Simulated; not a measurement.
# Infrared spectrum of MnO₂ from first principles

MnO₂ (space group R3̄m, No. 166), a = 2.853 Å and c = 13.049 Å. Zone-centre modes computed with LDA+U by linear response, at the computed lattice constants. Each line is drawn with a width of 12 cm⁻¹, chosen for the plot; the lines are those of transverse modes, and the longitudinal ones of polar modes lie higher.

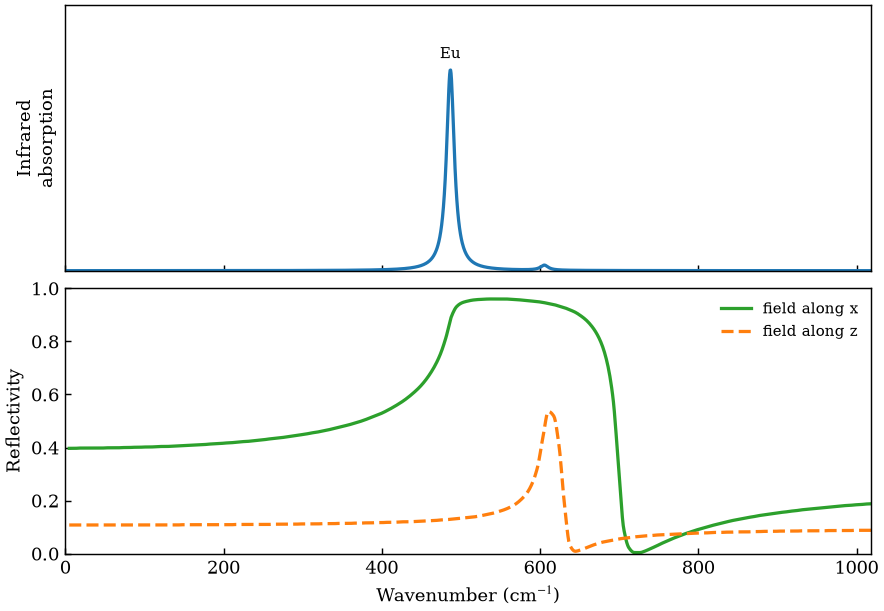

Of the 9 modes at the zone centre three are acoustic. The other 6 lie at four frequencies. In the infrared spectrum the Eu mode at 486.7 cm⁻¹ stands out. With the field along x more than 80 % of the light is reflected from about 480 to 675 cm⁻¹: the reststrahlen band. The reflectivity treats each mode as an oscillator whose damping is assumed to be 2 % of its frequency.

| frequency (cm⁻¹) | modes | symmetry | infrared (strongest = 100) |
| --- | --- | --- | --- |
| 486.7 | 2 | Eu | 100 |
| 530.4 | 2 | Eg | 0 |
| 578.9 | 1 | A1g | 0 |
| 605.4 | 1 | A2u | 2.5 |

Whether MnO₂ takes this structure at room conditions isn't tested here. The run is spin-polarised and ferromagnetic; other magnetic orders weren't compared here.

Measured cost: 2 min on 2 threads of AMD EPYC 9R45 (Zen 5), shared host (DFPT phonons, LDA+U, spin-polarised, MnO2, 3 atoms, k-mesh 12×12×12, cutoff 420 eV).
